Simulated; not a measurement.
# Which magnetic order has the lowest energy in RbFeF₃?

RbFeF₃ in the cubic space group Pm3̄m; a = 4.221 Å. Several collinear patterns were run to self-consistency, and a Heisenberg model was made from the exchange couplings of one of them. Level: PBEsol+U, with U = 4.5 eV on Fe d.

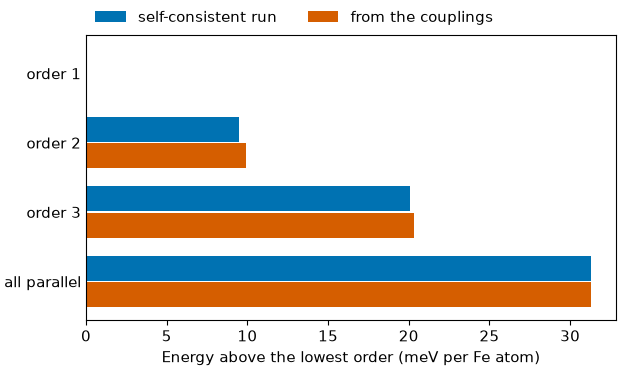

The table tells how many Fe neighbours at a given distance are antiparallel, for the strongest couplings that tell these orders apart (J in meV). Turning one neighbour from parallel to antiparallel adds 2J to the energy per atom.

| order | of 6 at 4.22 Å (J = −2.61) | of 12 at 5.97 Å (J = −0.03) | self-consistent (meV) | from couplings (meV) |
| --- | --- | --- | --- | --- |
| order 1 | 6 | 0 | 0.00 | 0.00 |
| order 2 | 4 | 8 | 9.49 | 9.89 |
| order 3 | 2 | 8 | 20.1 | 20.4 |
| all parallel | 0 | 0 | 31.3 | 31.3 |

Of the four collinear orders, order 1 is lowest, 9.49 meV under order 2. By the couplings that comes mainly from the neighbours at 4.22 Å, of which 6 point the other way in order 1 and 4 in order 2. The parallel order costs the most, 31.3 meV. Other patterns weren't tried. The couplings were taken from small rotations of the moments in the lowest state alone, yet they place the other orders to within 0.41 meV. In experiment too, the crystal is an antiferromagnet. The cell is a computed one from the Materials Project, not a measured one.

Run times and hardware (PBEsol+U, spin-polarised, RbFeF3, cutoff 420 eV), all on 4 threads of Arm Neoverse V1, shared host:

| run | atoms | k-mesh | wall time |
| --- | --- | --- | --- |
| SCF | 5 | 6×6×6 | 62 s |
| SCF | 10 | 3×6×6 | 10 s |
| SCF | 10 | 6×6×3 | 8.9 s |
| SCF | 10 | 6×3×6 | 7.7 s |
| SCF, exchange couplings and bands, from a saved state | 10 | 3×6×6 | 5.1 min |

Each time is that of one step. Some steps read the files of earlier runs, which need not all be listed here.
